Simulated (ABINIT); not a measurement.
# A GW chain in ABINIT: HgS (P3_221), part 3 of 3

Aim: the G0W0 gap of HgS (P3_221) on PBE, step by step.

ABINIT 10.8.3; PBE and many-body steps on it, plane waves. Known limits of the many-body steps: not at the basis limit; no spin-orbit coupling; coarse k mesh.

So far. Step 4 (Empty states on the mesh, 3×3×2 mesh, 171 bands): On this mesh the gap is 1.682 eV. Step 5 (Screening, 3×3×2 mesh, 157 bands, screening to 103.4 eV): Local fields lower ε∞ by 19 %. On a Γ-centred mesh this coarse the value itself is usually too large, while a short band sum pulls it down.

## 6. Self-energy, 3×3×2 mesh, 157 bands, screening to 103.4 eV

The self-energy is evaluated for the states that the input lists, and the levels follow from it, in one-shot runs by the linearised quasiparticle equation.

This step: G0W0 on PBE, plane waves, norm-conserving pseudopotentials.

The input, run.abi:

```
acell 3*1.0 Angstrom
rprim 
  4.430708136521 0.000000000020 0.000000000000
  -2.215354068278 3.837105802972 0.000000000000
  0.000000000000 0.000000000000 9.745591000000
ntypat 2
znucl 80 16
natom 6
typat 1 1 1 2 2 2
xred 
  0.241550000000 0.000000000000 0.666666666667
  0.758450000000 0.758450000000 -0.000000000000
  0.000000000000 0.241550000000 0.333333333333
  0.543488000000 0.000000000000 0.166666666667
  0.456512000000 0.456512000000 0.500000000000
  0.000000000000 0.543488000000 0.833333333333
pp_dirpath "pseudos"
pseudos "Hg.upf, S.upf"
ecut 29
ngkpt 3 3 2
nshiftk 1
shiftk 0 0 0
kptopt 1
chksymbreak 0
istwfk *1
occopt 1
irdwfk 1
optdriver 4
nband 157
gwcalctyp 0
ecutsigx 29
symsigma 1
nkptgw 2
kptgw 
  0.0000000000 0.0000000000 0.5000000000
  0.0000000000 0.0000000000 0.0000000000
bdgw 
  38 41
  38 42
ecuteps 3.8
irdscr 1
ppmodel 1
indata_prefix "in"
outdata_prefix "out"
tmpdata_prefix "tmp"
```

Run with:

```bash
> OMP_NUM_THREADS=1 mpirun -n 4 abinit run.abi > log
```

Numbers of over 12 decimals in the logs are rounded to 6 here.

Log:

```text
.Version 10.8.3 of ABINIT. v10.8.2 released Aug 2026.

 Symmetries : space group P3_2 2 1 (#154); Bravais hP (primitive hexag.)
[... echo of the input left out ...]
== DATASET  1 ==================================================================
-   mpi_nproc: 4, omp_nthreads: 1 (-1 if OMP is not activated)

--- !DatasetInfo
iteration_state: {dtset: 1, }
dimensions: {natom: 6, nkpt: 6, mband: 157, nsppol: 1, nspinor: 1, nspden: 1, mpw: 8400, }
cutoff_energies: {ecut:  29.0, pawecutdg:  -1.0, }
electrons: {nelect:   7.80000000E+01, charge:   0.00000000E+00, occopt:   1.00000000E+00, tsmear:   1.00000000E-02, }

 SIGMA: Calculation of the GW corrections

 Based on a program developped by R.W. Godby, V. Olevano, G. Onida, and L. Reining.
 Incorporated in ABINIT by V. Olevano, G.-M. Rignanese, and M. Torrent.
.Using double precision arithmetic ; gwpc =  8

[... cell and pseudopotentials left out ...]
--------------------------------------------------------------------------------

 ==== K-mesh for the wavefunctions ====
 Number of points in the irreducible wedge :     6
[... list of points left out ...]
 Together with  6 symmetry operations and time-reversal symmetry
 yields    18 points in the full Brillouin Zone.

 ==== Q-mesh for screening function ====
 Number of points in the irreducible wedge :     6
[... list of points left out ...]
 Together with  6 symmetry operations and time-reversal symmetry
 yields    18 points in the full Brillouin Zone.

 vcoul_init : cutoff-mode = AUXILIARY_FUNCTION
 q-points for optical limit:   1
     1)      0.000010    0.000020    0.000030
 setmesh: FFT mesh size selected  =    36x   36x   90
          total number of points  =       116640

 Number of electrons calculated from density =   78.0000; Expected =   78.0000
 average of density, n =  0.069761
 r_s =    1.5070
 omega_plasma =   25.4778 [eV]

 === KS Band Gaps ===
  >>>> For spin  1
   Minimum direct gap =   1.6939 [eV], located at k-point      :   0.0000  0.0000  0.0000
   Fundamental gap    =   1.6820 [eV], Top of valence bands at :   0.0000  0.0000  0.5000
                                       Bottom of conduction at :   0.0000  0.0000  0.0000
 SIGMA fundamental parameters:
 PLASMON POLE MODEL  1
 number of plane-waves for SigmaX                 8355
 number of plane-waves for SigmaC and W            401
 number of plane-waves for wavefunctions          8355
 number of bands                                   157
 number of independent spin polarizations            1
 number of spinorial components                      1
 number of k-points in IBZ                           6
 number of q-points in IBZ                           6
 number of symmetry operations                       6
 number of k-points in BZ                           18
 number of q-points in BZ                           18
 number of frequencies for dSigma/dE                 9
 frequency step for dSigma/dE [eV]                0.25
 number of omega for Sigma on real axis              0
 max omega for Sigma on real axis  [eV]           0.00
 zcut for avoiding poles [eV]                     0.10

 EPSILON^-1 parameters (SCR file):
 dimension of the eps^-1 matrix on file            401
 dimension of the eps^-1 matrix used               401
 number of plane-waves for wavefunctions          8355
 number of bands                                   157
 number of q-points in IBZ                           6
 number of frequencies                               2
 number of real frequencies                          1
 number of imag frequencies                          1

 matrix elements of self-energy operator (all in [eV])

 Perturbative Calculation

--- !SelfEnergy_ee
iteration_state: {dtset: 1, }
kpoint     : [   0.000,    0.000,    0.500, ]
spin       : 1
KS_gap     :    2.460
QP_gap     :    3.570
Delta_QP_KS:    1.111
data: !SigmaeeData |
     Band     E0 <VxcDFT>   SigX SigC(E0)      Z dSigC/dE  Sig(E)    E-E0       E
       38   3.629 -14.222 -17.148   2.630   0.781  -0.280 -14.453  -0.231   3.398
       39   3.629 -14.222 -17.148   2.630   0.781  -0.280 -14.453  -0.231   3.398
       40   6.089 -13.891 -10.136  -2.660   0.803  -0.245 -13.011   0.879   6.969
       41   6.089 -13.891 -10.136  -2.660   0.803  -0.245 -13.011   0.879   6.969

--- !SelfEnergy_ee
iteration_state: {dtset: 1, }
kpoint     : [   0.000,    0.000,    0.000, ]
spin       : 1
KS_gap     :    1.694
QP_gap     :    2.742
Delta_QP_KS:    1.048
data: !SigmaeeData |
     Band     E0 <VxcDFT>   SigX SigC(E0)      Z dSigC/dE  Sig(E)    E-E0       E
       38   3.618 -14.136 -17.051   2.624   0.781  -0.280 -14.364  -0.228   3.390
       39   3.618 -14.136 -17.051   2.624   0.781  -0.280 -14.364  -0.228   3.390
       40   5.311 -14.417 -11.225  -2.171   0.804  -0.244 -13.597   0.820   6.132
       41   7.068 -11.664  -7.638  -3.113   0.814  -0.229 -10.921   0.743   7.810
       42   7.068 -11.664  -7.638  -3.113   0.814  -0.229 -10.921   0.743   7.810

== END DATASET(S) ==============================================================
================================================================================

 -outvars: echo values of variables after computation  --------
           etotal      0.0000000000E+00
            nband         157
             nkpt           6
          spgroup         154
 [... the other variables as echoed above ...]

 Calculation completed.
```

Wall time 22 s (4 MPI ranks of Arm Neoverse V1, shared host); peak memory 1.5 GiB.

Numbers from this step:

- G0W0 gap on the points computed: 2.734 eV
- starting gap on the mesh: 1.682 eV
- k of the valence top: 0, 0, 0.5
- k of the conduction bottom: 0, 0, 0
- Z at the valence top: 0.781
- Z at the conduction bottom: 0.804
- least direct G0W0 gap on the computed points: 2.742 eV

The gap on the mesh goes from 1.68 eV to 2.73 eV, a correction of +1.05 eV.

Limits: finite bands, cutoff and mesh; no spin-orbit coupling; coarse k mesh. v1 is the top filled band, c1 the lowest empty one. The levels before and after the correction (eV, zero at the valence-band top of each column):

|  | conduction bottom | valence top |
| --- | --- | --- |
| Kohn-Sham | 1.68 | 0.00 |
| G0W0 | 2.73 | 0.00 |

|  | level | energy (eV) |
| --- | --- | --- |
| Kohn-Sham | (0 0 0.5) v2-v1 | 0.000 |
| Kohn-Sham | (0 0 0.5) c1-c2 | 2.460 |
| Kohn-Sham | Γ v2-v1 | -0.012 |
| Kohn-Sham | Γ c1 | 1.682 |
| Kohn-Sham | Γ c2-c3 | 3.438 |
| G0W0 | (0 0 0.5) v2-v1 | 0.000 |
| G0W0 | (0 0 0.5) c1-c2 | 3.571 |
| G0W0 | Γ v2-v1 | -0.008 |
| G0W0 | Γ c1 | 2.734 |
| G0W0 | Γ c2-c3 | 4.412 |

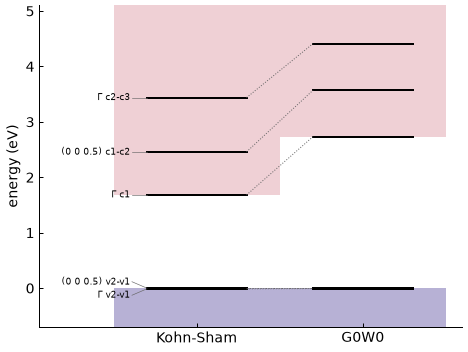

Levels before and after the correction. Shaded: valence and conduction bands.

## 7. Where the time went

Times are wall times on 4 MPI ranks of Arm Neoverse V1, shared host, good to a factor of about two.

| step | time | share | memory (GiB) |
| --- | --- | --- | --- |
| ground state | 50 s | 11 % | 0.44 |
| bands along the symmetry lines | 1.7 min | 22 % | 0.54 |
| empty states on the mesh | 2.3 min | 30 % | 0.48 |
| screening | 2.5 min | 32 % | 2.2 |
| self-energy | 22 s | 5 % | 1.5 |

## 8. Outcome

```
PBE gap              : 1.67 eV, indirect (only 26 meV under the direct gap)
G0W0 gap on the mesh : 2.73 eV
GW settings          : 3×3×2 mesh, 157 bands, screening to 103.4 eV, Godby-Needs plasmon pole
known limits         : not at the basis limit; no spin-orbit coupling; coarse k mesh
```

G0W0 moves the gap on the mesh from 1.68 eV to 2.73 eV (+1.05 eV), with Z of 0.78 and 0.80 at the edges. Local fields lower the RPA ε∞ on this mesh from 7.78 to 6.33; a Γ-centred mesh this coarse tends to raise both, most where the direct gap is narrow, while a short band sum lowers them. Only 2 of the mesh's irreducible points were corrected, so a valley elsewhere could overtake. Bands and cutoff are finite, so the gap is not at the basis limit. The miss can reach some tenths of an eV and take either sign; the mesh is an error of its own. In the G0W0 run levels were corrected at 2 k points alone, so a gap called «on the mesh» is the least over those, and an edge elsewhere would be missed. The 3×3×2 mesh is coarse for this cell, which bears on the long-range parts of exchange and screening. The many-body steps are scalar-relativistic: spin-orbit coupling is not in them.

[Paths, hosts, dates, memory and timing lines, banners, echoed tables and standing remarks are left out of the program output.]

[Logs are printed without paths, hosts, clocks, repeated set-up lines and the standing remarks that a program may print on its own settings, such as how far it seeks lower states.]

[Runs of the session that timed out or met a known fault of the program may be left out.]

[Hosts, paths, dates, database ids (printed as entryN), source tags and the programs' standing remarks are cut or masked in the printed files.]

[G0W0 gaps are taken among the corrected bands and points alone; a level outside them can change the order at an edge.]

[Where the unnamed code stands beside ABINIT at settings called matched, ABINIT's density can come from a denser mesh and the files from another edition; pairs whose starting gaps differed by over 0.03 eV were left out, so agreement reads better than it is.]
